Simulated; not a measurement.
This input was run:

```
crystal:
  lattice:
    - [3.942305637, 0.0, 0.0]
    - [0.0, 3.942305637, 0.0]
    - [0.0, 0.0, 3.942305637]
  atoms:
    - { symbol: Ga, position: [0.0, 0.0, 0.0] }
    - { symbol: Pt, position: [0.0, 0.5, 0.5] }
    - { symbol: Pt, position: [0.5, 0.5, 0.0] }
    - { symbol: Pt, position: [0.5, 0.0, 0.5] }
basis:
  ecutwfc: 420
kpoints:
  mp_grid: { grid: [12, 12, 12] }
  band_path:
    path:
      - [[0.0, 0.0, 0.0], [0.0, 0.5, 0.0], [0.5, 0.5, 0.0], [0.0, 0.0, 0.0], [0.5, 0.5, 0.5], [0.0, 0.5, 0.0]]
      - [[0.5, 0.5, 0.5], [0.5, 0.5, 0.0]]
    npoints: 14
hamiltonian:
  xc: pbe
scf:
  occupations: { method: gaussian, width: 0.1 }
  n_extra_bands: 10
output:
  forces: true
  stress: true
  eigenvalues: true
  populations: true
  dos: { projected: true, de: 0.02, nscf_kmesh: { grid: [15, 15, 15] } }
  bader: true
  write_density: true
  write_potential: true
  elf: true
  volumetric_format: npy
```

Run as:
```bash
dft run input.yaml --threads 1 --pin off --max-ram 2560MiB --backend cpu --events-out ev --progress --plain --runs-dir out
```

What does the calculation give for the electronic structure? The path is Γ–X–M–Γ–R–X|R–M.

A metal: 5 bands cross the Fermi level along this path. Bands cross the Fermi level on every line of the path. At M the nearest levels lie 0.79 eV below and 1.61 eV above the Fermi level.

Spin-orbit coupling is left out, which matters for Pt.

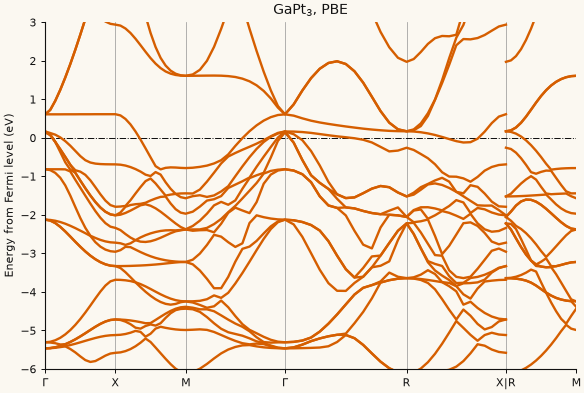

Band structure. Energies are counted from the Fermi level.

Run time: the PBE single point behind this (4 atoms in its input) took 92 s (wall time) on one thread of Intel Xeon at 2.5 GHz (Skylake/Cascade Lake), with a peak memory of 0.5 GiB. The host was shared, so the time is rough. The program was a development build.
